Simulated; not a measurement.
# C₄H₁₀MgO: one molecule under many settings

Aim: run C₄H₁₀MgO under a spread of inputs, and see what each costs and gives.

Computed with an electronic-structure code, Gaussian basis. Level: the settings change from run to run.

## (1) The geometry

The geometry comes from an earlier relaxation with PBE0-D4 in a triple-zeta def2 set; it is a stationary point, not always the lowest conformer.

SMILES `CC(C)(C)[O][MgH]`, 16 atoms, charge 0, spin multiplicity 1.

Atoms are counted from 1 here; the program's logs count them from 0.

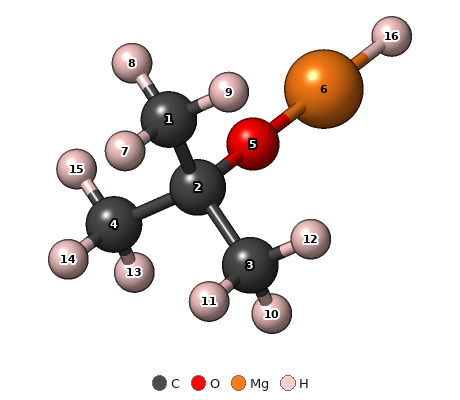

The structure; carbon dark grey, oxygen red, magnesium orange, hydrogen pink; atoms are numbered from 1 in the order of the file.

## (2) MP2/6-31G

Options: atoms shaken by 0.15 Å, correlated electrons set to outside_noble_gas.

Contents of in.yaml:

```yaml
crystal:
  periodic: [false, false, false]
  atoms:
    - {symbol: C, position_ang: [-0.049317, -1.617470, 0.611202]}
    - {symbol: C, position_ang: [0.026391, -0.265167, -0.119908]}
    - {symbol: C, position_ang: [1.386862, 0.727460, -0.157329]}
    - {symbol: C, position_ang: [-0.349516, -0.284960, -1.435597]}
    - {symbol: O, position_ang: [-0.764924, 0.852984, 0.640481]}
    - {symbol: Mg, position_ang: [-1.477887, 1.992961, 1.434473]}
    - {symbol: H, position_ang: [0.583459, -2.171574, 0.204501]}
    - {symbol: H, position_ang: [-0.875753, -1.917256, 0.716139]}
    - {symbol: H, position_ang: [0.234015, -1.138523, 1.883501]}
    - {symbol: H, position_ang: [1.631334, 1.313423, -0.787064]}
    - {symbol: H, position_ang: [2.121477, -0.361208, -0.680682]}
    - {symbol: H, position_ang: [1.948917, 0.716698, 0.735924]}
    - {symbol: H, position_ang: [-0.608174, 0.629464, -1.813975]}
    - {symbol: H, position_ang: [0.130219, -0.928631, -1.870366]}
    - {symbol: H, position_ang: [-1.498038, -0.497038, -1.337949]}
    - {symbol: H, position_ang: [-2.708642, 3.391027, 2.090180]}
basis:
  gaussian: {orbitals: 6-31G}
hamiltonian: {xc: {name: HF}}
correlation: {method: mp2, electrons: outside_noble_gas}
output: {forces: true}
```

Command:

```bash
> dft run in.yaml --threads 4 --pin off --events-out ev --progress --plain --max-ram 11315MiB
```

The log of the run (excerpt; [...] marks lines left out):

```text
Functional definition: HF
  name "HF"
  cite "Fock, Z. Phys. 61, 126 (1930) doi:10.1007/BF01340294"
  parent pbe
[...]
1040 factors; integrals over basis functions are off by at most 1.9e-4 eV
[...]
mean field -11736.82387716 eV, -431.3203219806 hartree, gradient 5.0e-6 eV, S^2 0.000000; 0 other end points of the search recorded, 0 dependent functions left out
10 core orbitals not correlated: weight in the atoms' cores, before any rotation towards them, 0.998 or more for the frozen orbitals, at most 0.001 for the correlated occupied ones
reference -11736.82387716 eV, -431.3203219806 hartree; 17, 17 occupied and 51, 51 virtual orbitals, 1040 factors
second order -14.13280861 eV of doubles, -0.00000000 eV of singles
[...]
Total energy: -11750.95668577 eV, -431.8396931174 hartree
Atom 0 at    -0.049317    -1.617470     0.611202 Å, force     8.376981    13.293454     6.193812 eV/Å
Atom 1 at     0.026391    -0.265167    -0.119908 Å, force     2.438609     7.014157     6.486023 eV/Å
Atom 2 at     1.386862     0.727460    -0.157329 Å, force    -0.368865   -16.656689     6.972128 eV/Å
Atom 3 at    -0.349516    -0.284960    -1.435597 Å, force   -11.454468     3.889005     1.787043 eV/Å
Atom 4 at    -0.764924     0.852984     0.640481 Å, force     3.369373    -8.435370    -4.961600 eV/Å
Atom 5 at    -1.477887     1.992961     1.434473 Å, force    -5.094759     7.346154     4.765859 eV/Å
Atom 6 at     0.583459    -2.171574     0.204501 Å, force     6.138011    -5.845062    -2.991153 eV/Å
Atom 7 at    -0.875753    -1.917256     0.716139 Å, force   -12.877332    -4.593151     1.024160 eV/Å
Atom 8 at     0.234015    -1.138523     1.883501 Å, force    -0.266051    -2.242905    -3.720665 eV/Å
Atom 9 at     1.631334     1.313423    -0.787064 Å, force     1.780472     9.070521    -8.999552 eV/Å
Atom 10 at     2.121477    -0.361208    -0.680682 Å, force    -0.934412     2.691732     0.997050 eV/Å
Atom 11 at     1.948917     0.716698     0.735924 Å, force     0.188626     0.772904     1.747472 eV/Å
Atom 12 at    -0.608174     0.629464    -1.813975 Å, force     1.300038     3.030365    -1.839152 eV/Å
Atom 13 at     0.130219    -0.928631    -1.870366 Å, force     5.211100    -7.012603    -6.367165 eV/Å
Atom 14 at    -1.498038    -0.497038    -1.337949 Å, force     1.214679    -1.334225    -0.696632 eV/Å
Atom 15 at    -2.708642     3.391027     2.090180 Å, force     0.977998    -0.988287    -0.397629 eV/Å
Dipole moment:     0.308317    -0.341196    -0.132036 e Å
```

Wall time 1.4 s (4 threads of Arm Neoverse V1, shared host).

Largest force 18.061 eV/Å, dipole 2.30 D.

## (3) RPBE/aug-cc-pVDZ

This run has charge -1, multiplicity 2, restricted open-shell orbitals.

Contents of in.yaml:

```yaml
crystal:
  periodic: [false, false, false]
  atoms:
    - {symbol: C, position_ang: [0.012396, -1.400711, 0.736326]}
    - {symbol: C, position_ang: [0.079821, -0.100189, -0.060930]}
    - {symbol: C, position_ang: [1.519898, 0.405866, -0.101242]}
    - {symbol: C, position_ang: [-0.422144, -0.340415, -1.482849]}
    - {symbol: O, position_ang: [-0.721931, 0.852424, 0.551161]}
    - {symbol: Mg, position_ang: [-1.734661, 2.068608, 1.334188]}
    - {symbol: H, position_ang: [0.631605, -2.182225, 0.288106]}
    - {symbol: H, position_ang: [-1.018881, -1.760060, 0.778469]}
    - {symbol: H, position_ang: [0.359043, -1.230591, 1.758757]}
    - {symbol: H, position_ang: [1.570907, 1.343620, -0.660245]}
    - {symbol: H, position_ang: [2.188799, -0.315891, -0.577401]}
    - {symbol: H, position_ang: [1.879527, 0.591022, 0.914076]}
    - {symbol: H, position_ang: [-0.387526, 0.590940, -2.053667]}
    - {symbol: H, position_ang: [0.182804, -1.086865, -2.004324]}
    - {symbol: H, position_ang: [-1.457079, -0.690844, -1.459547]}
    - {symbol: H, position_ang: [-2.705278, 3.232612, 2.083422]}
basis:
  gaussian: {orbitals: aug-cc-pVDZ}
total_charge: -1
magnetization: {spin_polarized: false, initial_magnetization: 1}
hamiltonian: {xc: {name: RPBE}}
```

Same command.

The log of the run (excerpt; [...] marks lines left out):

```text
Functional definition: RPBE
  name "RPBE"
  cite "Hammer, Hansen & Nørskov, Phys. Rev. B 59, 7413 (1999) doi:10.1103/PhysRevB.59.7413"
  cite "Perdew, Burke & Ernzerhof, Phys. Rev. Lett. 77, 3865 (1996) doi:10.1103/PhysRevLett.77.3865"
[...]
2076 factors; their error is unknown
[...]
mean field -11803.75903308 eV, -433.7801435903 hartree, gradient 8.2e-6 eV, S^2 0.750000; 10 other end points of the search recorded, 0 dependent functions left out
reference -11803.75910313 eV, -433.7801461649 hartree; 28, 27 occupied and 204, 205 virtual orbitals, 2076 factors
Total energy: -11803.75910313 eV, -433.7801461649 hartree
```

Wall time 79 s (4 threads of Arm Neoverse V1, shared host); peak memory 1.1 GiB.

## (4) r2SCAN/def2-TZVPD

This run has D4 dispersion.

in.yaml: that of step 3 with these lines changed.

```diff
@@ -20,5 +20,3 @@
 basis:
-  gaussian: {orbitals: aug-cc-pVDZ}
-total_charge: -1
-magnetization: {spin_polarized: false, initial_magnetization: 1}
-hamiltonian: {xc: {name: RPBE}}
+  gaussian: {orbitals: def2-TZVPD}
+hamiltonian: {xc: {name: r2SCAN}, dispersion: d4}
```

Launched as before.

The log of the run:

```text
Functional definition: r2SCAN
  name "r2SCAN"
  cite "Furness, Kaplan, Ning, Perdew & Sun, J. Phys. Chem. Lett. 11, 8208 (2020) doi:10.1021/acs.jpclett.0c02405"
  cite "Furness, Kaplan, Ning, Perdew & Sun, J. Phys. Chem. Lett. 11, 9248 (2020) doi:10.1021/acs.jpclett.0c03077"
  parent r2scan
  parameter k0 = 0.174
  parameter k1 = 0.065
  parameter a1 = 4.9479
  exchange = r2scan_x(k0 = k0, k1 = k1, a1 = a1)
  correlation = r2scan_c
1698 factors; their error is unknown
mean field evaluation 1: about -11782.0325 eV, gradient 9.4e1 eV
mean field evaluation 2: about -11660.8024 eV, gradient 2.2e2 eV
mean field evaluation 4: about -11801.3308 eV, gradient 1.3e1 eV
mean field evaluation 8: about -11801.6716 eV, gradient 1.1e-1 eV
mean field evaluation 16: about -11801.6058 eV, gradient 2.6e-3 eV
mean field -11801.60582111 eV, -433.7010145099 hartree, gradient 3.2e-5 eV, S^2 0.000000; 0 other end points of the search recorded, 0 dependent functions left out
reference -11801.60584422 eV, -433.7010153592 hartree; 27, 27 occupied and 286, 286 virtual orbitals, 1698 factors
Total energy: -11801.69818934 eV, -433.7044089799 hartree
```

It took 12 s on 4 threads of Arm Neoverse V1, shared host; peak memory 0.51 GiB.

## (5) SVWN5/def2-mTZVP

This run has multiplicity 3, a point charge of 2.00 e beside it, high accuracy.

in.yaml: that of step 4 with these lines changed.

```diff
@@ -20,3 +20,6 @@
 basis:
-  gaussian: {orbitals: def2-TZVPD}
-hamiltonian: {xc: {name: r2SCAN}, dispersion: d4}
+  gaussian: {orbitals: def2-mTZVP, point_charges: [{charge: 2.00, position_ang: [7.109, 0.496, 0.414]}]}
+magnetization: {spin_polarized: true, initial_magnetization: 2}
+hamiltonian: {xc: {name: SVWN5}}
+accuracy: high
+output: {forces: true}
```

Same command.

The log of the run (excerpt; [...] marks lines left out):

```text
Functional definition: SVWN5
  name "SVWN5"
  cite "Dirac, Proc. Camb. Phil. Soc. 26, 376 (1930) doi:10.1017/S0305004100016108"
  cite "Slater, Phys. Rev. 81, 385 (1951) doi:10.1103/PhysRev.81.385"
  cite "Vosko, Wilk & Nusair, Can. J. Phys. 58, 1200 (1980) doi:10.1139/p80-159"
[...]
3145 factors; integrals over basis functions are off by at most 3.9e-9 eV
[...]
mean field -11719.65320278 eV, -430.6893113360 hartree, gradient 3.5e-8 eV, S^2 2.002001; 6 other end points of the search recorded, 0 dependent functions left out
[...]
reference -11719.65320774 eV, -430.6893115184 hartree; 28, 26 occupied and 116, 118 virtual orbitals, 3145 factors
Total energy: -11719.65320774 eV, -430.6893115184 hartree
Atom 0 at     0.012396    -1.400711     0.736326 Å, force    -0.123186     0.277756    -0.153719 eV/Å
[...]
Atom 6 at     0.631605    -2.182225     0.288106 Å, force     0.214357    -0.208267    -0.276127 eV/Å
Atom 7 at    -1.018881    -1.760060     0.778469 Å, force    -0.234535    -0.067915     0.028991 eV/Å
Atom 8 at     0.359043    -1.230591     1.758757 Å, force     0.037067     0.099984     0.280589 eV/Å
Atom 9 at     1.570907     1.343620    -0.660245 Å, force    -0.057482     0.303763    -0.146627 eV/Å
Atom 10 at     2.188799    -0.315891    -0.577401 Å, force     0.240875    -0.460180    -0.293693 eV/Å
Atom 11 at     1.879527     0.591022     0.914076 Å, force    -0.004538     0.091479     0.407542 eV/Å
Atom 12 at    -0.387526     0.590940    -2.053667 Å, force    -0.030585     0.253375    -0.111119 eV/Å
Atom 13 at     0.182804    -1.086865    -2.004324 Å, force     0.297919    -0.295537     0.007047 eV/Å
Atom 14 at    -1.457079    -0.690844    -1.459547 Å, force    -0.240121    -0.062599     0.007984 eV/Å
Atom 15 at    -2.705278     3.232612     2.083422 Å, force    -1.257666     1.432604     1.023101 eV/Å
Dipole moment:    -0.535820    -0.043031    -0.066024 e Å
```

Wall time 17 s (4 threads of Arm Neoverse V1, shared host); peak memory 0.63 GiB.

Largest force 2.950 eV/Å, dipole 2.60 D, ⟨S²⟩ 2.002.

## (6) PBEsol/x2c-TZVPPall

Set apart from the defaults: finite nuclei, high accuracy.

in.yaml: that of step 5 with these lines changed.

```diff
@@ -20,6 +20,4 @@
 basis:
-  gaussian: {orbitals: def2-mTZVP, point_charges: [{charge: 2.00, position_ang: [7.109, 0.496, 0.414]}]}
-magnetization: {spin_polarized: true, initial_magnetization: 2}
-hamiltonian: {xc: {name: SVWN5}}
+  gaussian: {orbitals: x2c-TZVPPall, nuclear_model: gaussian}
+hamiltonian: {xc: {name: PBEsol}}
 accuracy: high
-output: {forces: true}
```

Same command.

The log of the run:

```text
Functional definition: PBEsol
  name "PBEsol"
  cite "Perdew et al., Phys. Rev. Lett. 100, 136406 (2008) doi:10.1103/PhysRevLett.100.136406"
  cite "Perdew, Burke & Ernzerhof, Phys. Rev. Lett. 77, 3865 (1996) doi:10.1103/PhysRevLett.77.3865"
  parent pbesol
  exchange = pbesol_x
  correlation = pbesol_c
5951 factors; integrals over basis functions are off by at most 2.5e-8 eV
mean field evaluation 1: about -11744.5537 eV, gradient 1.0e2 eV
mean field evaluation 2: about -11573.9055 eV, gradient 2.5e2 eV
mean field evaluation 4: about -11767.2755 eV, gradient 1.7e1 eV
mean field evaluation 8: about -11767.8298 eV, gradient 7.3e-1 eV
mean field evaluation 16: about -11767.8271 eV, gradient 1.8e-4 eV
mean field -11767.82714343 eV, -432.4596710014 hartree, gradient 3.9e-8 eV, S^2 0.000000; 0 other end points of the search recorded, 0 dependent functions left out
reference -11767.82714872 eV, -432.4596711957 hartree; 27, 27 occupied and 300, 300 virtual orbitals, 5951 factors
Total energy: -11767.82714872 eV, -432.4596711957 hartree
Relativity: scalar
```

Wall time 36 s (4 threads of Arm Neoverse V1, shared host); peak memory 3.4 GiB.

## (7) PBE-QIDH/def2-mTZVP

Options: the search for lower states set to full.

in.yaml: that of step 6 with these lines changed.

```diff
@@ -20,4 +20,4 @@
 basis:
-  gaussian: {orbitals: x2c-TZVPPall, nuclear_model: gaussian}
-hamiltonian: {xc: {name: PBEsol}}
-accuracy: high
+  gaussian: {orbitals: def2-mTZVP}
+hamiltonian: {xc: {name: PBE-QIDH}}
+scf: {lower_state_search: full}
```

The command is unchanged.

The log of the run (excerpt; [...] marks lines left out):

```text
Functional definition: PBE-QIDH
  name "PBE-QIDH"
  cite "Brémond, Sancho-García, Pérez-Jiménez & Adamo, J. Chem. Phys. 141, 031101 (2014) doi:10.1063/1.4890314"
  cite "Perdew, Burke & Ernzerhof, Phys. Rev. Lett. 77, 3865 (1996) doi:10.1103/PhysRevLett.77.3865"
[...]
1423 factors; integrals over basis functions are off by at most 1.0e-3 eV
[...]
mean field -11781.47491987 eV, -432.9612175346 hartree, gradient 1.1e-6 eV, S^2 0.000000; 0 other end points of the search recorded, 0 dependent functions left out
6 core orbitals not correlated: weight in the atoms' cores, before any rotation towards them, 1.000 or more for the frozen orbitals, at most 0.000 for the correlated occupied ones
reference -11781.47493935 eV, -432.9612182506 hartree; 21, 21 occupied and 117, 117 virtual orbitals, 1423 factors
second order -26.30155556 eV of doubles, -0.00000000 eV of singles
Total energy: -11790.24212454 eV, -433.2834063637 hartree
```

It took 3.8 s on 4 threads of Arm Neoverse V1, shared host; peak memory 0.35 GiB.

## (8) BHLYP/def2-TZVP

in.yaml: that of step 7 with these lines changed.

```diff
@@ -20,4 +20,4 @@
 basis:
-  gaussian: {orbitals: def2-mTZVP}
-hamiltonian: {xc: {name: PBE-QIDH}}
-scf: {lower_state_search: full}
+  gaussian: {orbitals: def2-TZVP}
+hamiltonian: {xc: {name: BHLYP}}
+output: {forces: true}
```

Same command.

The log of the run (excerpt; [...] marks lines left out):

```text
Functional definition: BHLYP
  name "BHLYP"
  cite "Becke, J. Chem. Phys. 98, 1372 (1993) doi:10.1063/1.464304"
  cite "Becke, Phys. Rev. A 38, 3098 (1988) doi:10.1103/PhysRevA.38.3098"
  cite "Lee, Yang & Parr, Phys. Rev. B 37, 785 (1988) doi:10.1103/PhysRevB.37.785"
[...]
1824 factors; their error is unknown
[...]
mean field -11802.25475208 eV, -433.7248622834 hartree, gradient 1.6e-5 eV, S^2 0.000000; 0 other end points of the search recorded, 0 dependent functions left out
[...]
reference -11802.25498568 eV, -433.7248708678 hartree; 27, 27 occupied and 220, 220 virtual orbitals, 1824 factors
Total energy: -11802.25498568 eV, -433.7248708678 hartree
Atom 0 at     0.012396    -1.400711     0.736326 Å, force    -0.027456    -0.143236     0.115903 eV/Å
Atom 1 at     0.079821    -0.100189    -0.060930 Å, force    -0.014318     0.016006     0.009466 eV/Å
[...]
Atom 6 at     0.631605    -2.182225     0.288106 Å, force    -0.159403     0.197517     0.117327 eV/Å
Atom 7 at    -1.018881    -1.760060     0.778469 Å, force     0.268966     0.082277    -0.001489 eV/Å
Atom 8 at     0.359043    -1.230591     1.758757 Å, force    -0.093204    -0.056987    -0.259150 eV/Å
Atom 9 at     1.570907     1.343620    -0.660245 Å, force     0.000533    -0.239432     0.147569 eV/Å
Atom 10 at     2.188799    -0.315891    -0.577401 Å, force    -0.168218     0.186931     0.122402 eV/Å
Atom 11 at     1.879527     0.591022     0.914076 Å, force    -0.080517    -0.041563    -0.266217 eV/Å
Atom 12 at    -0.387526     0.590940    -2.053667 Å, force    -0.015831    -0.245688     0.135992 eV/Å
Atom 13 at     0.182804    -1.086865    -2.004324 Å, force    -0.156907     0.191243     0.130290 eV/Å
Atom 14 at    -1.457079    -0.690844    -1.459547 Å, force     0.265220     0.091197    -0.020229 eV/Å
Atom 15 at    -2.705278     3.232612     2.083422 Å, force     0.072583    -0.087024    -0.056005 eV/Å
Dipole moment:     0.015621    -0.017130    -0.010831 e Å
```

Run time: 7 s. Hardware: 4 threads of Arm Neoverse V1, shared host; peak memory 0.84 GiB.

Largest force 0.281 eV/Å, dipole 0.12 D.

## (9) All runs side by side

```
              level  charge  multiplicity               geometry  functions  energy (eV)   time
          MP2/6-31G       0             1                 shaken         78   -11750.957  1.4 s
   RPBE/aug-cc-pVDZ      -1             2                relaxed        232   -11803.759   79 s
  r2SCAN/def2-TZVPD       0             1                relaxed        313   -11801.698   12 s
   SVWN5/def2-mTZVP       0             3  relaxed, point charge        144   -11719.653   17 s
PBEsol/x2c-TZVPPall       0             1                relaxed        327   -11767.827   36 s
PBE-QIDH/def2-mTZVP       0             1                relaxed        144   -11790.242  3.8 s
    BHLYP/def2-TZVP       0             1                relaxed        247   -11802.255    7 s
```

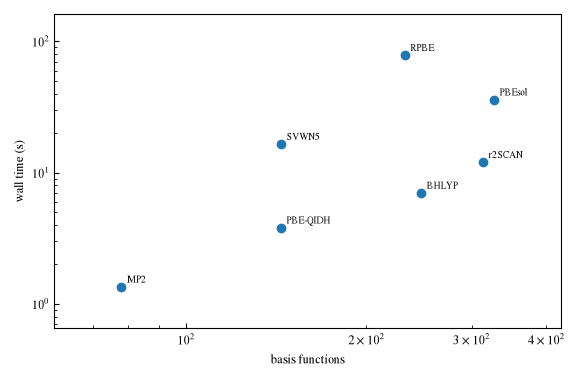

Wall time against the number of basis functions (shared host).

## (10) What came out

```
                                         quantity                   value
                                             runs                       7
                                         quickest        MP2/6-31G, 1.4 s
                                          slowest  RPBE/aug-cc-pVDZ, 79 s
spread of total energies, same state and geometry                 34.4 eV
```

What this shows: RPBE/aug-cc-pVDZ took 58 times as long as MP2/6-31G. The jobs differ in tasks and options as well as level. The totals spread over 34 eV; they can't be compared across methods or bases. Some of these runs are scalar-relativistic and others not, which shifts the totals of all-electron atoms past neon by several eV an atom and more; core potentials, where a basis has them, take the core out of the total altogether. At the PBE0-D4/def2-TZVP geometry and in the same state, the sound runs without point charges leave forces up to 0.28 eV/Å (BHLYP/def2-TZVP), against 18.1 eV/Å where the atoms were moved.
